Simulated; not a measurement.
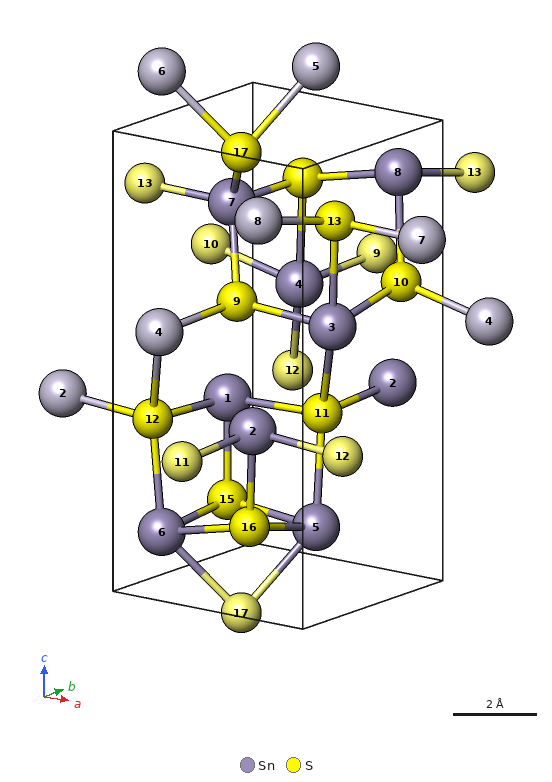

*The starting structure (ball-and-stick view of the cell of the calculation, seen at an oblique angle; neighbours outside the cell are drawn fainter; atoms are numbered from 1 in the order of the input).*

Sn8S9: nudged elastic band (part 1 of 3)

The run: nudged elastic band of Sn8S9 (defect cell, 17 atoms in the cell). Method and program: DFT PBE, scalar-relativistic, plane waves, PAW, no spin polarisation.

The structure derives from a Materials Project entry. It belongs to a series of runs on one base structure; here: climbing-image band for the jump of S by 2.74 A. Figures and captions count atoms from 1; the log counts them from 0 in places.

### Input
```yaml
crystal:
  lattice:
    - [0.0, -4.0222571035, -4.4565668332]
    - [0.0, -4.0222571035, 4.4565668332]
    - [-11.4474433243, 0.0, 0.0]
  atoms:
    - { symbol: Sn, position: [0.1955382707, 0.5542504899, 0.3784869491] }
    - { symbol: Sn, position: [0.6946910242, 0.055176698, 0.3990382245] }
    - { symbol: Sn, position: [0.8227156431, 0.4518770931, 0.5951916789] }
    - { symbol: Sn, position: [0.298041357, 0.927182445, 0.5951779531] }
    - { symbol: Sn, position: [0.6534346118, 0.5638576651, 0.1342412953] }
    - { symbol: Sn, position: [0.1859765785, 0.0963423805, 0.1342434737] }
    - { symbol: Sn, position: [0.2783142513, 0.4716110057, 0.8187555456] }
    - { symbol: Sn, position: [0.8090691464, 0.9409449545, 0.8778794575] }
    - { symbol: S, position: [0.3822467069, 0.3676492249, 0.6224146833] }
    - { symbol: S, position: [0.8643736991, 0.8856122, 0.6501351197] }
    - { symbol: S, position: [0.6460093617, 0.6172543033, 0.3752196572] }
    - { symbol: S, position: [0.1326074213, 0.1037598709, 0.3752066547] }
    - { symbol: S, position: [0.8799282902, 0.3907799681, 0.8356036527] }
    - { symbol: S, position: [0.3592586531, 0.869983517, 0.8355832519] }
    - { symbol: S, position: [0.188073695, 0.5617707642, 0.1558172341] }
    - { symbol: S, position: [0.6311623371, 0.1186453428, 0.1799888946] }
    - { symbol: S, position: [0.4671150274, 0.2827312544, 0.9622425937] }
basis:
  ecutwfc: 420
  xc_grid: 2
kpoints:
  mp_grid: { grid: [3, 3, 2], shift: [0.0, 0.0, 0.5] }
hamiltonian:
  xc: pbe
scf:
  occupations: { method: gaussian, width: 0.02 }
output:
  forces: true
neb:
  images: 3
  f_tol: 0.05
  max_iterations: 70
  order_check: false
  final_atoms:
    - { symbol: Sn, position: [0.1772843569, 0.5481229069, 0.4048083211] }
    - { symbol: Sn, position: [0.701958643, 0.072817555, 0.4048220469] }
    - { symbol: Sn, position: [0.8044617293, 0.4457495101, 0.6215130509] }
    - { symbol: Sn, position: [0.3053089758, 0.944823302, 0.6009617755] }
    - { symbol: Sn, position: [0.7216857487, 0.5283889943, 0.1812444544] }
    - { symbol: Sn, position: [0.1909308536, 0.0590550455, 0.1221205425] }
    - { symbol: Sn, position: [0.3465653882, 0.4361423349, 0.8657587047] }
    - { symbol: Sn, position: [0.8140234215, 0.9036576195, 0.8657565263] }
    - { symbol: S, position: [0.3539906383, 0.3827456967, 0.6247803428] }
    - { symbol: S, position: [0.8673925787, 0.8962401291, 0.6247933453] }
    - { symbol: S, position: [0.6177532931, 0.6323507751, 0.3775853167] }
    - { symbol: S, position: [0.1356263009, 0.1143878, 0.3498648803] }
    - { symbol: S, position: [0.811926305, 0.4382292358, 0.8441827659] }
    - { symbol: S, position: [0.3688376629, 0.8813546572, 0.8200111054] }
    - { symbol: S, position: [0.1200717098, 0.6092200319, 0.1643963473] }
    - { symbol: S, position: [0.6407413469, 0.130016483, 0.1644167481] }
    - { symbol: S, position: [0.5328849726, 0.7172687456, 1.0377574063] }
```

Run as:
```bash
dft run input.yaml --threads 4 --pin off --max-ram 10240MiB --backend cpu --events-out ev --progress --plain --runs-dir out
```

### What the program printed
```
Warning: neb: disabling space-group detection — the band's intermediate images generally break the endpoint symmetry, so no spatial operation reduces the k-mesh or symmetrises the density, except that a semilocal band can use its path's symmetry ahead of convergence; time reversal is kept, so that k and −k are solved as one point where they differ and the mesh holds both, and exact exchange and, on two spinor components, a DFT+U term hold to it where the run has them: on two components no moment then forms, and a state that bears one, which a typed moment (crystal.atoms[].spin; refused beside efield: under a hybrid functional) reaches, can lie lower, under hf by electronvolts; crystal.symmetry.detect: false (a key that needs symmetry detection or time reversal refuses this as the deck is read) with time_reversal: false beside it drops time reversal too
Engine: dft, x86_64-unknown-linux-gnu
Pseudopotentials: kind: paw
Pseudopotential: Sn, paw, valence charge 14, recommended cutoff 420 eV (normal), Sn.paw
Pseudopotential: S, paw, valence charge 6, recommended cutoff 420 eV (normal), S.paw
Functional definition: PBE
  parameter kappa = 0.804
  parameter beta = 0.06672455060314922
  exchange = pbe_x(kappa = kappa, mu = beta*pi^2/3)
  correlation = pbe_c(beta = beta)
parallel-image band execution: 3 concurrent image workers
NEB image 0
Crystal: 17 atoms, lattice volume = 410.401 Å³
Basis set: ecut = 420 eV, 7997 PW (Γ), exchange–correlation on 90×90×160 points (8 copies of the dense FFT grid, shifted against one another)
Bands: 100, of which v1, the nominal top of the filled ones, is band 83 counted from 1 (82 counted from 0)
Symmetry: 1 space group operations
k-points: 9 of 18 (time reversal used)
Non-local potential: Sn, projectors of the file, l = 0: 2, l = 1: 2, l = 2: 2, l = 3: 2
Non-local potential: S, projectors of the file, l = 0: 2, l = 1: 2, l = 2: 2
PAW form: soft (Blöchl's): semilocal exchange-correlation on the pseudo side does not see the compensation charge
PAW one-centre angular grid: Sn, 590 points (default); XC on 64 Gauss nodes
PAW one-centre angular grid: S, 110 points (default); XC on 64 Gauss nodes
Initial density: superposition of atomic densities (neutral atoms: chi_scale 0, normalization atom), corrected by the library's trained network
Initial wavefunctions: pseudopotential atomic-orbital guess
Functional: x = pbe(κ = 0.804, μ = 0.2195149727645171), c = pbe(β = 0.06672455060314922)
SCF iter   1: F=—  HF=-56318.224231 eV  |F-HF|=—  |Δ(HF+E_count)|=         —  Δρ=1.92e-3  dr2=3.01e-2  ethr=1.77e-3  ⟨swp⟩=6.9  Hψ=3704  notcnv=0  defer=16
preconditioner: auto → Resta (q_TF=auto, 2.346 Å⁻¹)  ε∞=3.2  [insulator: Δε(μ)=1.214 eV  Ē_g=16.050 eV  σ=0.020 eV  W_gap=1.00  n_scr=88 (ndim 8)  ℏωp=23.6 eV  f_vac=0.004  D(μ)=0.00/eV (n_scr^D=0)  ε∞_Penn≈3.2]
SCF iter   2: F=—  HF=-56318.214476 eV  |F-HF|=—  |Δ(HF+E_count)|=   9.75e-3  Δρ=1.03e-3  dr2=5.83e-3  ethr=1.81e-5  ⟨swp⟩=2.3  Hψ=1852  notcnv=0  defer=93
SCF iter   3: F=—  HF=-56318.214918 eV  |F-HF|=—  |Δ(HF+E_count)|=   4.42e-4  Δρ=3.30e-4  dr2=5.46e-4  ethr=3.51e-6  ⟨swp⟩=2.0  Hψ=1597  notcnv=0  defer=93
SCF iter   4: F=—  HF=-56318.214945 eV  |F-HF|=—  |Δ(HF+E_count)|=   2.75e-5  Δρ=1.05e-4  dr2=5.08e-5  ethr=3.29e-7  ⟨swp⟩=2.0  Hψ=1554  notcnv=0  defer=93
SCF iter   5: F=—  HF=-56318.215029 eV  |F-HF|=—  |Δ(HF+E_count)|=   8.38e-5  Δρ=1.97e-5  dr2=1.90e-6  ethr=3.06e-8  ⟨swp⟩=2.0  Hψ=1554  notcnv=0  defer=93
SCF iter   6: F=—  HF=-56318.215030 eV  |F-HF|=—  |Δ(HF+E_count)|=   1.27e-6  Δρ=6.18e-6  dr2=2.89e-7  ethr=1.14e-9  ⟨swp⟩=2.0  Hψ=1464  notcnv=0  defer=93
SCF iter   7: F=-56318.215030 eV  HF=-56318.215030 eV  |F-HF|=1.81e-9  |Δ(HF+E_count)|=   3.70e-8  Δρ=1.84e-6  dr2=1.92e-8  ethr=6.02e-11  ⟨swp⟩=5.0  Hψ=3127  notcnv=0
SCF 1 converged in 7 iterations: F = -56318.215030 eV  dr2 = 1.92e-8
  greatest PAW one-centre occupation: 0.992 electrons in one spin orbital (limit 2), on the Sn atom at site 4 (counted from 0), in its partial waves of l = 2
NSCF: frozen V_eff on 9 k-points
NEB image 4
SCF iter   1: F=—  HF=-56318.224240 eV  |F-HF|=—  |Δ(HF+E_count)|=         —  Δρ=1.92e-3  dr2=3.00e-2  ethr=1.77e-3  ⟨swp⟩=6.9  Hψ=3699  notcnv=0  defer=15
SCF iter   2: F=—  HF=-56318.214474 eV  |F-HF|=—  |Δ(HF+E_count)|=   9.77e-3  Δρ=1.03e-3  dr2=5.83e-3  ethr=1.81e-5  ⟨swp⟩=2.4  Hψ=1853  notcnv=0  defer=93
SCF iter   3: F=—  HF=-56318.214921 eV  |F-HF|=—  |Δ(HF+E_count)|=   4.47e-4  Δρ=3.30e-4  dr2=5.45e-4  ethr=3.51e-6  ⟨swp⟩=2.0  Hψ=1597  notcnv=0  defer=93
SCF iter   4: F=—  HF=-56318.214952 eV  |F-HF|=—  |Δ(HF+E_count)|=   3.12e-5  Δρ=1.05e-4  dr2=5.11e-5  ethr=3.28e-7  ⟨swp⟩=2.0  Hψ=1554  notcnv=0  defer=93
SCF iter   5: F=—  HF=-56318.215029 eV  |F-HF|=—  |Δ(HF+E_count)|=   7.67e-5  Δρ=1.97e-5  dr2=1.90e-6  ethr=3.08e-8  ⟨swp⟩=2.0  Hψ=1554  notcnv=0  defer=93
SCF iter   6: F=—  HF=-56318.215030 eV  |F-HF|=—  |Δ(HF+E_count)|=   1.28e-6  Δρ=6.18e-6  dr2=2.81e-7  ethr=1.15e-9  ⟨swp⟩=2.0  Hψ=1464  notcnv=0  defer=93
SCF iter   7: F=-56318.215030 eV  HF=-56318.215030 eV  |F-HF|=2.17e-9  |Δ(HF+E_count)|=   3.77e-8  Δρ=1.82e-6  dr2=1.84e-8  ethr=6.02e-11  ⟨swp⟩=5.0  Hψ=3123  notcnv=0
SCF 2 converged in 7 iterations: F = -56318.215030 eV  dr2 = 1.84e-8
  greatest PAW one-centre occupation: 0.992 electrons in one spin orbital (limit 2), on the Sn atom at site 6 (counted from 0), in its partial waves of l = 2
NSCF: frozen V_eff on 9 k-points
NEB end point (image 0): max|allowed force component| = 8.260e-3 eV/Å (the criterion of neb.relax_end_points is 1.000e-2)
NEB end point (image 4): max|allowed force component| = 8.261e-3 eV/Å (the criterion of neb.relax_end_points is 1.000e-2)
NEB image 1
SCF iter   1: F=—  HF=-56316.649308 eV  |F-HF|=—  |Δ(HF+E_count)|=         —  Δρ=2.28e-3  dr2=4.75e-2  ethr=1.77e-3  ⟨swp⟩=7.0  Hψ=3723  notcnv=0  defer=18
preconditioner: auto → Resta (q_TF=auto, 2.346 Å⁻¹)  ε∞=3.2  [insulator: Δε(μ)=0.931 eV  Ē_g=16.022 eV  σ=0.020 eV  W_gap=1.00  n_scr=88 (ndim 8)  ℏωp=23.6 eV  f_vac=0.003  D(μ)=0.00/eV (n_scr^D=0)  ε∞_Penn≈3.2]
SCF iter   2: F=—  HF=-56316.645928 eV  |F-HF|=—  |Δ(HF+E_count)|=   3.38e-3  Δρ=1.20e-3  dr2=9.47e-3  ethr=2.86e-5  ⟨swp⟩=2.8  Hψ=1391  notcnv=0  defer=98
SCF iter   3: F=—  HF=-56316.645783 eV  |F-HF|=—  |Δ(HF+E_count)|=   1.46e-4  Δρ=2.90e-4  dr2=6.98e-4  ethr=5.70e-6  ⟨swp⟩=2.0  Hψ=1191  notcnv=0  defer=98
SCF iter   4: F=—  HF=-56316.645814 eV  |F-HF|=—  |Δ(HF+E_count)|=   3.09e-5  Δρ=8.20e-5  dr2=3.91e-5  ethr=4.20e-7  ⟨swp⟩=2.7  Hψ=1403  notcnv=0  defer=98
SCF iter   5: F=—  HF=-56316.645728 eV  |F-HF|=—  |Δ(HF+E_count)|=   8.61e-5  Δρ=2.41e-5  dr2=3.13e-6  ethr=2.36e-8  ⟨swp⟩=2.0  Hψ=1346  notcnv=0  defer=98
SCF iter   6: F=—  HF=-56316.645729 eV  |F-HF|=—  |Δ(HF+E_count)|=   1.22e-6  Δρ=7.71e-6  dr2=4.77e-7  ethr=1.89e-9  ⟨swp⟩=2.0  Hψ=1549  notcnv=0  defer=98
SCF iter   7: F=-56316.645729 eV  HF=-56316.645729 eV  |F-HF|=2.60e-9  |Δ(HF+E_count)|=   1.83e-7  Δρ=2.17e-6  dr2=3.82e-8  ethr=6.02e-11  ⟨swp⟩=5.0  Hψ=3121  notcnv=0
SCF 3 converged in 7 iterations: F = -56316.645729 eV  dr2 = 3.82e-8
  greatest PAW one-centre occupation: 0.992 electrons in one spin orbital (limit 2), on the Sn atom at site 3 (counted from 0), in its partial waves of l = 2
NEB image 2
SCF iter   1: F=—  HF=-56315.113367 eV  |F-HF|=—  |Δ(HF+E_count)|=         —  Δρ=3.16e-3  dr2=5.00e-2  ethr=1.77e-3  ⟨swp⟩=6.9  Hψ=3709  notcnv=0  defer=24
preconditioner: auto → Resta (q_TF=auto, 2.346 Å⁻¹)  ε∞=3.2  [insulator: Δε(μ)=0.459 eV  Ē_g=15.998 eV  σ=0.020 eV  W_gap=1.00  n_scr=88 (ndim 8)  ℏωp=23.6 eV  f_vac=0.002  D(μ)=0.00/eV (n_scr^D=0)  ε∞_Penn≈3.2]
SCF iter   2: F=—  HF=-56315.108145 eV  |F-HF|=—  |Δ(HF+E_count)|=   5.22e-3  Δρ=1.53e-3  dr2=1.09e-2  ethr=3.01e-5  ⟨swp⟩=2.7  Hψ=1838  notcnv=0  defer=102
SCF iter   3: F=—  HF=-56315.107741 eV  |F-HF|=—  |Δ(HF+E_count)|=   4.03e-4  Δρ=2.80e-4  dr2=4.27e-4  ethr=6.56e-6  ⟨swp⟩=2.0  Hψ=1235  notcnv=0  defer=102
SCF iter   4: F=—  HF=-56315.107790 eV  |F-HF|=—  |Δ(HF+E_count)|=   4.84e-5  Δρ=8.09e-5  dr2=3.35e-5  ethr=2.57e-7  ⟨swp⟩=2.0  Hψ=1545  notcnv=0  defer=102
SCF iter   5: F=—  HF=-56315.107910 eV  |F-HF|=—  |Δ(HF+E_count)|=   1.20e-4  Δρ=2.15e-5  dr2=3.13e-6  ethr=2.02e-8  ⟨swp⟩=2.0  Hψ=1197  notcnv=0  defer=102
SCF iter   6: F=—  HF=-56315.107911 eV  |F-HF|=—  |Δ(HF+E_count)|=   1.37e-6  Δρ=7.15e-6  dr2=5.67e-7  ethr=1.89e-9  ⟨swp⟩=2.0  Hψ=1527  notcnv=0  defer=102
SCF iter   7: F=-56315.107911 eV  HF=-56315.107911 eV  |F-HF|=7.66e-9  |Δ(HF+E_count)|=   1.22e-7  Δρ=2.26e-6  dr2=4.01e-8  ethr=6.02e-11  ⟨swp⟩=3.2  Hψ=3601  notcnv=0
SCF 4 converged in 7 iterations: F = -56315.107911 eV  dr2 = 4.01e-8
  greatest PAW one-centre occupation: 0.992 electrons in one spin orbital (limit 2), on the Sn atom at site 5 (counted from 0), in its partial waves of l = 2
NEB image 3
SCF iter   1: F=—  HF=-56316.649446 eV  |F-HF|=—  |Δ(HF+E_count)|=         —  Δρ=2.28e-3  dr2=4.75e-2  ethr=1.77e-3  ⟨swp⟩=7.0  Hψ=3711  notcnv=0  defer=17
SCF iter   2: F=—  HF=-56316.645941 eV  |F-HF|=—  |Δ(HF+E_count)|=   3.51e-3  Δρ=1.20e-3  dr2=9.46e-3  ethr=2.86e-5  ⟨swp⟩=3.0  Hψ=1401  notcnv=0  defer=98
SCF iter   3: F=—  HF=-56316.645788 eV  |F-HF|=—  |Δ(HF+E_count)|=   1.53e-4  Δρ=2.90e-4  dr2=6.98e-4  ethr=5.70e-6  ⟨swp⟩=2.0  Hψ=1192  notcnv=0  defer=98
SCF iter   4: F=—  HF=-56316.645830 eV  |F-HF|=—  |Δ(HF+E_count)|=   4.19e-5  Δρ=8.20e-5  dr2=3.92e-5  ethr=4.21e-7  ⟨swp⟩=2.7  Hψ=1403  notcnv=0  defer=98
SCF iter   5: F=—  HF=-56316.645728 eV  |F-HF|=—  |Δ(HF+E_count)|=   1.02e-4  Δρ=2.41e-5  dr2=3.20e-6  ethr=2.36e-8  ⟨swp⟩=2.0  Hψ=1306  notcnv=0  defer=98
SCF iter   6: F=—  HF=-56316.645729 eV  |F-HF|=—  |Δ(HF+E_count)|=   1.22e-6  Δρ=7.71e-6  dr2=4.83e-7  ethr=1.93e-9  ⟨swp⟩=2.0  Hψ=1549  notcnv=0  defer=98
SCF iter   7: F=-56316.645729 eV  HF=-56316.645729 eV  |F-HF|=2.57e-9  |Δ(HF+E_count)|=   1.85e-7  Δρ=2.19e-6  dr2=3.88e-8  ethr=6.02e-11  ⟨swp⟩=5.0  Hψ=3139  notcnv=0
SCF 5 converged in 7 iterations: F = -56316.645729 eV  dr2 = 3.88e-8
  greatest PAW one-centre occupation: 0.992 electrons in one spin orbital (limit 2), on the Sn atom at site 1 (counted from 0), in its partial waves of l = 2
NEB iter   1: max|band force component| = 5.003e0 eV/Å  barrier→ = 3.1071 eV  barrier← = 3.1071 eV  Δτ_max = 0.2000 Å  (35 SCF iters)
NEB image 1
Initial density: handed on by an earlier stage of this run
Initial wavefunctions: those handed on with the density
iter 1 solved again at ethr=1.37e-4 eV; its pass at ethr=3.10e-3 eV (dr2=2.27e-1 eV) is discarded
```

Time and hardware: the PBE path search behind this (17 atoms in its input) took 8.3 min (wall time) on 4 threads of Intel Xeon at 2.5 GHz (Skylake/Cascade Lake), with a peak memory of 2.1 GiB. The host was shared, so the time is rough. The program was a development build.
